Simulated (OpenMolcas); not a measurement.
# Pt⁶⁺ among point charges: CASSCF and CASPT2 levels and susceptibility

How does a field of 4 point charges split the states of Pt⁶⁺, and what χT follows?

Program: OpenMolcas 26.06. Level of theory: state-averaged CASSCF and CASPT2, spin-orbit coupling by RASSI with atomic mean-field integrals. These are calculated values, not measurements, unless marked.

## Step 1: Starting point

* Species: Pt⁶⁺ (platinum, Z = 78, 72 electrons)
* Basis: ANO-RCC-VTZP [8s7p5d3f1g], 84 functions
* Scalar Hamiltonian: DKH2, point nucleus
* Inactive shells: 1s 2s 2p 3s 3p 3d 4s 4p 4d 4f 5s 5p
* Active space: 4 electrons in 5 orbitals (5d)
* Some configurations of this space: 5d⁴
* Orbitals: optimised for each spin and parity, averaged over all roots

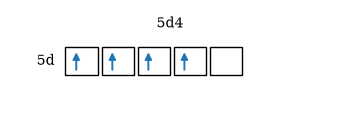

The shells outside the core, filled by Hund's rule for the drawing.

The ion sits among 4 point charges of -2 e arranged as a tetrahedron (Td), 1.91 Å from the ion.

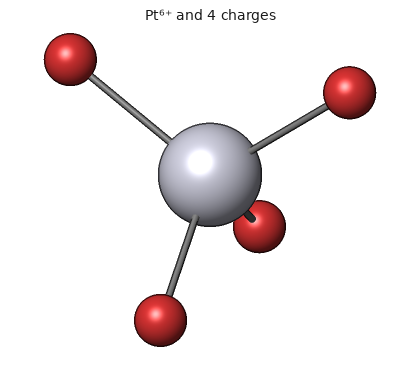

The ion and the point charges (red).

Each step is its own input file, run in one work folder so that later steps find the files of earlier ones. Labels, J, g values, rates, χT and fits are worked out afterwards by a script from the matrices that RASSI stores.

## Step 2: One- and two-electron integrals

a.inp reads:

```
&GATEWAY
Coord
1

Pt 0.0 0.0 0.0
Basis=ANO-RCC-VTZP
Group=NoSym
NoMove
AngMom=0.0 0.0 0.0
AMFI
XField
4 Angstrom 0
1.102739 1.102739 1.102739 -2.000000
1.102739 -1.102739 -1.102739 -2.000000
-1.102739 1.102739 -1.102739 -2.000000
-1.102739 -1.102739 1.102739 -2.000000
&SEWARD
```

Launch:

```
$ OMP_NUM_THREADS=1 MOLCAS_MEM=1689 MOLCAS_PROJECT=a pymolcas a.inp > a.log
```

The program printed:

```text
Basis set label: PT.ANO-RCC...8S7P5D3F1G.

      Electronic valence basis set:
      ------------------
      Associated Effective Charge  78.000000 au
      Associated Actual Charge     78.000000 au
      Nuclear Model: Point charge

      Shell  nPrim  nBasis  Cartesian Spherical Contaminant
         s      24       8        X
         p      21       7        X
         d      15       5                 X
         f      11       3                 X
         g       4       1                 X
                  Relativistic Douglas-Kroll-Hess integrals:
                    - DKH order of Hamiltonian: 2
                    - DKH order of Properties : 0
                  Atomic mean-field integrals
```

## Step 3: CASSCF: quintets, 5 roots

a.inp reads:

```
&RASSCF
FileOrb=start.orb
Symmetry=1
Spin=5
nActEl=4 0 0
Inactive=34
Ras2=5
CIRoot=5 5 1
SDav=5
CIMx=300
Iter=120 100
PrWF=0.3
OrbListing=Nothing
MaxOrb=0
>>> COPY $Project.JobIph JOB001
```

start.orb holds the contracted functions of the basis, ordered by shell, or the orbitals of the step before.

The program printed (excerpt; [...] marks lines left out):

```text
[...]
      Number of active orbitals                  5
[...]
      Spin quantum number                      2.0
[...]
      Active orbitals                            5
[...]
      Number of CSFs                             5
      Number of root(s) required                 5
[...]
      Convergence after  8 iterations
[...]
      Natural orbitals and occupation numbers for root  1
      sym 1:   1.000000   0.000000   1.000000   1.000000   1.000000
      Natural orbitals and occupation numbers for root  2
      sym 1:   1.000000   1.000000   1.000000   0.000000   1.000000
      Natural orbitals and occupation numbers for root  3
      sym 1:   0.000000   1.000000   1.000000   1.000000   1.000000
::    RASSCF root number  1 Total energy: -18400.82807961
::    RASSCF root number  2 Total energy: -18400.82807961
::    RASSCF root number  3 Total energy: -18400.82807961
::    RASSCF root number  4 Total energy: -18400.81421686
::    RASSCF root number  5 Total energy: -18400.81421686
```

## Step 4: CASSCF: triplets, 45 roots

a.inp reads:

```
&RASSCF
FileOrb=start.orb
Symmetry=1
Spin=3
nActEl=4 0 0
Inactive=34
Ras2=5
CIRoot=45 45 1
SDav=45
CIMx=300
Iter=120 100
PrWF=0.3
OrbListing=Nothing
MaxOrb=0
>>> COPY $Project.JobIph JOB002
```

Launch:

```
$ OMP_NUM_THREADS=1 MOLCAS_MEM=1689 MOLCAS_PROJECT=a pymolcas a.inp > a.log
```

The program printed (excerpt; [...] marks lines left out):

```text
[...]
      Number of active orbitals                  5
[...]
      Spin quantum number                      1.0
[...]
      Active orbitals                            5
[...]
      Number of CSFs                            45
      Number of root(s) required                45
[...]
      Convergence after  7 iterations
[...]
      Natural orbitals and occupation numbers for root  1
      sym 1:   0.241576   0.839508   1.000579   0.202127   1.716210
      Natural orbitals and occupation numbers for root  2
      sym 1:   0.197006   0.353961   1.572176   0.727233   1.149624
      Natural orbitals and occupation numbers for root  3
      sym 1:   0.195143   0.687276   1.528645   0.393860   1.195076
::    RASSCF root number  1 Total energy: -18400.73992877
::    RASSCF root number  2 Total energy: -18400.73992877
::    RASSCF root number  3 Total energy: -18400.73992877
[...]
::    RASSCF root number 27 Total energy: -18400.69703006
::    RASSCF root number 28 Total energy: -18400.69438766
::    RASSCF root number 29 Total energy: -18400.69438766
::    RASSCF root number 30 Total energy: -18400.69438766
```

## Step 5: Reference wave functions, singlets, 50 roots

a.inp reads:

```
&RASSCF
FileOrb=start.orb
Symmetry=1
Spin=1
nActEl=4 0 0
Inactive=34
Ras2=5
CIRoot=50 50 1
SDav=50
CIMx=300
Iter=120 100
PrWF=0.3
OrbListing=Nothing
MaxOrb=0
>>> COPY $Project.JobIph JOB003
```

Launch:

```
$ OMP_NUM_THREADS=1 MOLCAS_MEM=1689 MOLCAS_PROJECT=a pymolcas a.inp > a.log
```

The program printed (excerpt; [...] marks lines left out):

```text
[...]
      Number of active orbitals                  5
[...]
      Spin quantum number                      0.0
[...]
      Active orbitals                            5
[...]
      Number of CSFs                            50
      Number of root(s) required                50
[...]
      Convergence after  7 iterations
[...]
      Natural orbitals and occupation numbers for root  1
      sym 1:   0.113638   1.829543   0.113638   0.113638   1.829543
      Natural orbitals and occupation numbers for root  2
      sym 1:   0.076875   1.506568   0.446661   0.635550   1.334346
      Natural orbitals and occupation numbers for root  3
      sym 1:   0.264651   1.672072   0.816223   0.078224   1.168830
::    RASSCF root number  1 Total energy: -18400.70417404
::    RASSCF root number  2 Total energy: -18400.69533835
::    RASSCF root number  3 Total energy: -18400.69533835
[...]
::    RASSCF root number 27 Total energy: -18400.62894398
::    RASSCF root number 28 Total energy: -18400.62894398
::    RASSCF root number 29 Total energy: -18400.61486249
::    RASSCF root number 30 Total energy: -18400.61178840
```

## Step 6: State interaction with spin-orbit coupling

a.inp reads:

```
&RASSI
NrOfJobIphs=3 5 45 50
1 2 3 4 5
1 2 3 4 5 6 7 8 9 10 11 12 13 14 15 16 17 18 19 20 21 22 23 24 25 26 27
28 29 30 31 32 33 34 35 36 37 38 39 40 41 42 43 44 45
1 2 3 4 5 6 7 8 9 10 11 12 13 14 15 16 17 18 19 20 21 22 23 24 25 26 27
28 29 30 31 32 33 34 35 36 37 38 39 40 41 42 43 44 45 46 47 48 49 50
IphNames
JOB001
JOB002
JOB003
EJob
SpinOrbit
DIPRint=1.0
SOCoupling=1000.0
Subsets=2
Property=9
'ANGMOM' 1 'ANGMOM' 2 'ANGMOM' 3 'MLTPL  1' 1 'MLTPL  1' 2 'MLTPL  1' 3
'AMFI' 1 'AMFI' 2 'AMFI' 3
SOProperty=3
'ANGMOM' 1 'ANGMOM' 2 'ANGMOM' 3
```

The program printed (excerpt; [...] marks lines left out):

```text
SPIN-FREE ENERGIES:
  (Shifted by EMIN (a.u.) =     -18400.8280796137)
 SF State       Relative EMIN(au)   Rel lowest level(eV)    D:o, cm**(-1)      L_eff
     1             0.0000000000        0.0000000000              0.0000         2.0
     2             0.0000000000        0.0000000000              0.0000         2.0
     3             0.0000000000        0.0000000000              0.0000         2.0
     4             0.0138627510        0.3772246711           3042.5222         2.0
     5             0.0138627510        0.3772246711           3042.5222         2.0
     6             0.0881508432        2.3987066429          19346.8738         4.5
     7             0.0881508432        2.3987066429          19346.8738         4.5
     8             0.0881508432        2.3987066429          19346.8738         4.5
     9             0.0937648544        2.5514716690          20579.0069         4.8
    10             0.0937648544        2.5514716690          20579.0069         4.8
[...]
Eigenvalues of complex Hamiltonian:
   -----------------------------------
  (Shifted by EMIN (a.u.) =     -18400.8280796137)
 SO State       Relative EMIN(au)   Rel lowest level(eV)    D:o, cm**(-1)     J-value
     1            -0.0911801439        0.0000000000              0.0000         0.1
     2            -0.0596651243        0.8575673731           6916.7473         0.9
     3            -0.0596651243        0.8575673732           6916.7473         0.7
     4            -0.0596651243        0.8575673732           6916.7473         0.8
     5            -0.0353871078        1.5182058567          12245.1560         1.8
     6            -0.0353871078        1.5182058567          12245.1560         1.8
     7            -0.0353871078        1.5182058567          12245.1560         1.2
     8            -0.0310374396        1.6365663573          13199.7979         2.0
     9            -0.0310374396        1.6365663573          13199.7979         1.1
    10            -0.0165993289        2.0294473636          16368.5969         2.6
    11            -0.0165993289        2.0294473636          16368.5969         2.3
[...]
```

These steps took 27 s in all on 1 thread of Arm Neoverse V2, shared host.

Spin-free states, with their symmetry labels:

```tsv
state	degeneracy	E (cm-1)	free-ion L (%)
5T2	3	0	D (100)
5E	2	3043	D (100)
3T1	3	19347	H (76)
3T2	3	20579	H (88)
3T1	3	21774	H (70)
3E	2	22923	H (94)
3T1	3	24267	P (67)
3T2	3	24482	G (60)
3T1	3	26054	F (45)
3A2	1	26271	F (100)
3T2	3	26419	F (59)
1A1	1	27194	I (57)
3E	2	27318	G (93)
3A1	1	28762	G (100)
1T1	3	29133	I (74)
3T1	3	29342	G (61)
1T2	3	30967	I (97)
1E	2	32660	G (54)
1A1	1	33356	G (49)
3T2	3	33360	D (97)
1A2	1	33481	I (99)
1T2	3	33610	I (87)
1T1	3	34256	G (74)
3E	2	35030	D (98)
```

With spin-orbit coupling:

| E (cm-1) | Degeneracy | Label | 2S+1 |
| --- | --- | --- | --- |
| 0.0 | 1 | A1 | 5 |
| 6917 | 3 | T1 | 5 |
| 12245 | 3 | T2 | 5 |
| 13200 | 2 | E | 5 |
| 16369 | 3 | T1 | 5 |
| 17260 | 3 | T2 | 5 |
| 18584 | 1 | A2 | 5 |
| 19789 | 2 | E | 5 |
| 19790 | 1 | A1 | 5 |
| 19808 | 3 | T2 | 5 |
| 19912 | 3 | T1 | 5 |
| 26563 | 1 | A1 | 3 |
| 29334 | 3 | T1 | 3 |
| 29339 | 2 | E | 3 |
| 30150 | 3 | T2 | 3 |
| 30713 | 1 | A1 | 3 |
| 33226 | 1 | A2 | 3 |
| 34461 | 3 | T2 | 3 |
| 35127 | 3 | T1 | 3 |
| 35963 | 3 | T2 | 3 |
| 36017 | 3 | T1 | 3 |
| 36221 | 2 | E | 3 |
| 37687 | 3 | T2 | 3 |
| 37744 | 3 | T1 | 3 |

The table of states holds 24 of 43 computed; the rest, higher up, is left out.

Powder χT (cm³ K/mol): 0.00 at 2 K, 0.00 at 5 K, 0.00 at 10 K, 0.00 at 20 K, 0.01 at 50 K, 0.01 at 100 K, 0.02 at 150 K, 0.02 at 200 K, 0.03 at 250 K, 0.03 at 300 K.

A ligand-field fit to the states below 45000 cm-1 gives 10Dq = -3046 cm-1, B = 997 cm-1 and C = 4188 cm-1 (C/B = 4.20), with a deviation of 28 cm-1.

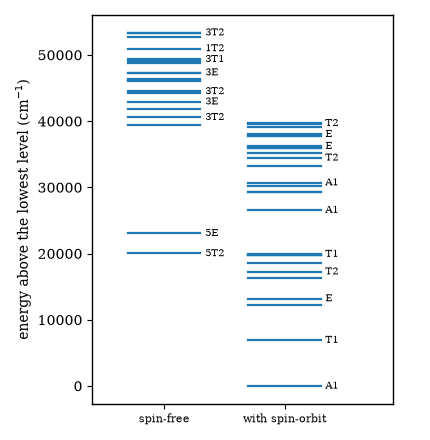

The states in the field without (left) and with (right) spin-orbit coupling.

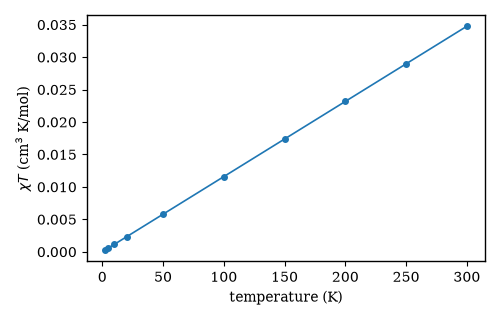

χT against temperature.

(Continued in part 2 of 2.)
